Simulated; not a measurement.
# Band gap of TiO2 (C2/c) from density functionals to GW, part 2 of 2

Aim: the gap of TiO2 (C2/c) at several levels of theory on one structure, with the time that each takes.

Density functionals, hybrids and G0W0, plane waves, PAW. Known limits of the many-body steps: not at the basis limit.

So far. Step 5 (PBE0 on the 4×4×4 mesh): The gap stands +2.31 eV against LDA. Step 6 (G0W0@LDA, 6×6×4 mesh, 556 empty bands, screening to 230 …): The gap on the mesh goes from 1.98 eV to 3.57 eV, a correction of +1.60 eV. Between the two edge states, bare exchange in place of the xc potential would open the gap by 12.67 eV, and correlation takes back 11.08 eV. The start differs from the 1.94 eV found before because this mesh misses an edge.

In doubt: masses and optical values from hybrid runs of this build are listed as unsure (step 7), which bears on the screening that GW takes from such a start.

## (7) G0W0@HSE06, 6×6×4 mesh, 258 empty bands, screening to 138 eV, PAW set soft_1 files

The same correction from a different start measures what one shot leaves open. Bands and cutoff are not those of the step before, so part of the change comes from them.

This step: G0W0 on HSE06, plane waves, PAW; PAW set soft_1.

The input, input.yaml:

```yaml
crystal:
  lattice:
    - [2.706034, -2.706655, 0.0]
    - [2.706034, 2.706655, 0.0]
    - [-2.633531, 0.0, 4.796637]
  atoms:
    - { symbol: Ti, position: [0.13411, 0.86589, 0.25] }
    - { symbol: Ti, position: [0.86589, 0.13411, 0.75] }
    - { symbol: O, position: [0.331221, 0.088755, 0.667149] }
    - { symbol: O, position: [0.668779, 0.911245, 0.332851] }
    - { symbol: O, position: [0.911245, 0.668779, 0.832851] }
    - { symbol: O, position: [0.088755, 0.331221, 0.167149] }
kpoints:
  mp_grid: { grid: [6, 6, 4] }
hamiltonian:
  xc: hse06
  pseudopotentials: { kind: paw, paw: { folder: soft_1 } }
scf:
  occupations: { method: fixed }
gw:
  n_empty_bands: 258
  ecut_chi: 138
  qp_bands: [v2, c2]
  qp_kpoints: band_edges
  screening: { model: contour_deformation }
```

Started as:

```bash
$ dft run input.yaml --threads 3 --pin off --max-ram 92160MiB --backend cuda --events-out ev --progress --plain --runs-dir out --devices 1 --max-vram 13GiB
```

Numbers of over 12 decimals in the logs are rounded to 6 here.

The program printed:

```text
GPUs: using 1 of 1 available (devices: 1).
[...]
GPU FFT provider: cuFFT
GPU libraries: cuBLAS 13.8.2, cuFFT 12.4.0, cuSOLVER 12.3.4
Crystal: 6 atoms, lattice volume = 70.264 Å³
Basis set: ecut = 420 eV, 1363 PW (Γ)
Bands: 30, of which v1, the nominal top of the filled ones, is band 24 counted from 1 (23 counted from 0)
Symmetry: 4 space group operations
[...]
k-points: 47 of 144
[...]
1    25      9.5116   -12.4394    -6.2112   -19.2694  0.7658    10.1354    10.1304  root
     1    26     10.0956   -12.7858    -6.6754   -20.0972  0.7530    10.7376    10.7316  root
[...]
46    23      5.8262   -25.8477     4.2391   -21.9271  0.7509     6.1433     6.1446  root
    46    24      5.8262   -25.8477     4.2391   -21.9271  0.7509     6.1433     6.1446  root
    46    25     10.7341   -13.2705    -6.8704   -20.7911  0.7440    11.3912    11.3843  root
    46    26     10.7341   -13.2705    -6.8704   -20.7911  0.7440    11.3912    11.3843  root
[key lines of the parts left out:]
Free energy (F): -7275.924282 eV
Fermi energy:    5.853050 eV
```

Wall time 3.9 min (1 × NVIDIA H100 80GB HBM3 (shared by 6 runs) with 3 threads of AMD EPYC 7R13 (Zen 3), shared host); peak memory 2.4 GiB; 5.8 min of CPU time.

This step gave:

```yaml
bands_summed: 282
rpa_eps_infinity_on_this_mesh_eigenvalues: 4.355, 4.672, 4.789
plane_waves_in_the_screening_matrix: 269
g0w0_gap_on_the_mesh: 3.839 eV
k_of_the_valence_top: -0.5, -0.5, 0
k_of_the_conduction_bottom: 0, 0, 0
starting_gap_on_the_mesh: 3.545 eV
least_direct_g0w0_gap_on_the_computed_points: 4.207 eV
```

Against the run with 6×6×4 mesh, 556 empty bands, screening to 230 eV, PAW set soft_1 files on LDA, the gap moves by +0.26 eV, while the start moved by +1.57 eV.

## (8) G0W0@r2SCAN, 6×6×4 mesh, 258 empty bands, screening to 138 eV, PAW set soft_1 files

This step: G0W0 on r2SCAN, plane waves, PAW; PAW set soft_1.

input.yaml: that of step 7 with these lines changed.

```diff
@@ -15,3 +15,3 @@
 hamiltonian:
-  xc: hse06
+  xc: r2scan
   pseudopotentials: { kind: paw, paw: { folder: soft_1 } }
```

The program printed:

```text
GPUs: using 1 of 1 available (devices: 1).
[...]
GPU FFT provider: cuFFT
GPU libraries: cuBLAS 13.8.2, cuFFT 12.4.0, cuSOLVER 12.3.4
Crystal: 6 atoms, lattice volume = 70.264 Å³
Basis set: ecut = 500 eV, 1741 PW (Γ), exchange–correlation on 120×120×160 points (64 copies of the dense FFT grid, shifted against one another)
Bands: 30, of which v1, the nominal top of the filled ones, is band 24 counted from 1 (23 counted from 0)
[...]
1    26      9.5245   -13.2605    -7.1728   -21.5310  0.7169    10.6493    10.6223  root
[...]
46    23      6.4610   -25.7599     4.4852   -21.2831  0.7163     6.4694     6.4694  root
    46    24      6.4610   -25.7599     4.4852   -21.2831  0.7163     6.4694     6.4694  root
    46    25     10.0988   -13.7309    -7.4076   -22.2734  0.7065    11.2660    11.2337  root
    46    26     10.0988   -13.7309    -7.4076   -22.2734  0.7065    11.2660    11.2337  root
[key lines of the parts left out:]
SCF converged after 9 iterations
Free energy (F): -7292.610665 eV
Fermi energy:    6.483587 eV
```

Run time: 3.1 min. Hardware: 1 × NVIDIA H100 80GB HBM3 (shared by 6 runs) with 3 threads; peak memory 2 GiB; 5.5 min of CPU time.

This step gave:

```
bands summed                                 : 282
RPA ε∞ on this mesh (eigenvalues)            : 5.342, 5.862, 6.024
plane waves in the screening matrix          : 269
G0W0 gap on the mesh                         : 3.456 eV
k of the valence top                         : -0.5, -0.5, 0
k of the conduction bottom                   : 0, 0, 0
starting gap on the mesh                     : 2.445 eV
least direct G0W0 gap on the computed points : 3.809 eV
```

Against the run with 6×6×4 mesh, 258 empty bands, screening to 138 eV, PAW set soft_1 files on HSE06, the gap moves by −0.38 eV, while the start moved by −1.10 eV.

## (9) The ladder

Times are wall times on 1 × NVIDIA H100 80GB HBM3 (shared by 6 runs) with 3 threads of AMD EPYC 7R13 (Zen 3), shared host, good to a factor of about two. G0W0 rows are gaps on the mesh, lowered by the amount that the mesh misses the start's edges, a rough step that assumes the same correction there, and left as they are where G0W0 moved an edge. Each GW time includes its own self-consistent start, and the row with a band path holds that path's cost.

```
      level   mesh  empty bands, cutoff  gap (eV)  least direct gap (eV)     time
        LDA  6×6×6                    -      1.94                   2.30     14 s
     r2SCAN  6×6×6                    -      2.41                   2.78    8.8 s
      HSE06  4×4×4                    -      3.51                   3.89     25 s
       PBE0  4×4×4                    -      4.25                   4.63     31 s
   G0W0@LDA  6×6×4          556, 230 eV      3.54                      -  6.3 min
 G0W0@HSE06  6×6×4          258, 138 eV      3.80                      -  3.9 min
G0W0@r2SCAN  6×6×4          258, 138 eV      3.42                      -  3.1 min
```

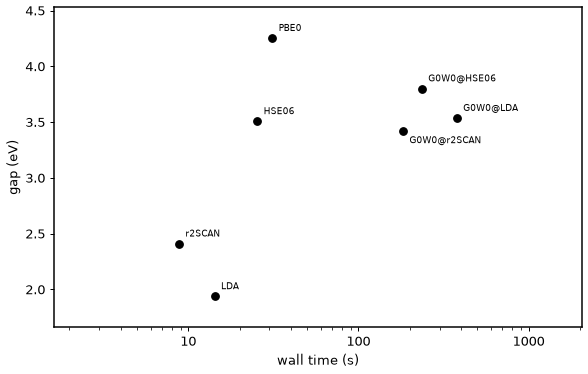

Gap against wall time for each level.

## (10) Summary of results

```yaml
lda: 1.94 eV
r2scan: 2.41 eV
hse06: 3.51 eV
pbe0: 4.25 eV
g0w0_lda: 3.54 eV (580 bands)
g0w0_hse06: 3.80 eV (282 bands)
g0w0_r2scan: 3.42 eV (282 bands)
how_g0w0_is_read: gap on the mesh, lowered by the amount that the mesh misses the start's edges, a rough step that assumes the same correction there
known_limits: not at the basis limit
```

**Reading.** The lowest rung within 0.25 eV of G0W0@LDA is HSE06 (3.51 eV), though that yardstick moves with the start of G0W0. Of the functionals, HSE06 lies nearest G0W0@LDA (−0.03 eV), at 0.067 times its time. The G0W0 values span 0.38 eV over their starting points, which themselves span 1.57 eV. PBE0 lies 0.75 eV above HSE06, from the long-range exchange that HSE06 screens away. The G0W0 rows differ in bands and cutoff, so their differences hold a basis part of either sign. Bands and cutoff are finite, so the gap is not at the basis limit. The miss can reach some tenths of an eV and take either sign; the mesh is an error of its own.

[Paths, hosts, dates, memory and timing lines, banners, echoed tables and standing remarks are left out of the program output.]

[Logs are printed without paths, hosts, clocks, repeated set-up lines and the standing remarks that a program may print on its own settings, such as how far it seeks lower states.]

[Runs of the session that timed out or met a known fault of the program may be left out.]

[Cells called generated may have been cut or substituted from an entry of the Crystallography Open Database or the Materials Project.]

[Hosts, paths, dates, database ids (printed as entryN), source tags and the programs' standing remarks are cut or masked in the printed files.]
